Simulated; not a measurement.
# CaCl₂ seen along its three axes

CaCl₂ (space group Pbcn, No. 60); a = 6.353 Å, b = 7.715 Å and c = 6.980 Å. The picture shows the structure after relaxing cell and atoms with PBE.

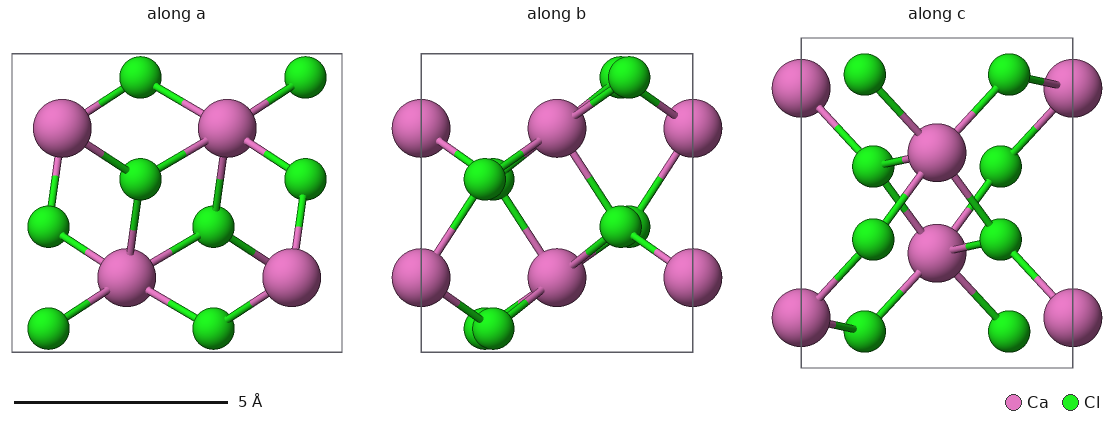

All three outlines are rectangles: b and c (7.71 by 6.98 Å) down a, a and c (6.35 by 6.98 Å) down b and a and b (6.35 by 7.71 Å) down c.

The run says nothing on whether this crystal structure is the stable one.

Measured cost: 92 s on 1 thread of Arm Neoverse V2, shared host (cell relaxation, PBE, CaCl2, 12 atoms, k-mesh 4×4×4, cutoff 420 eV).
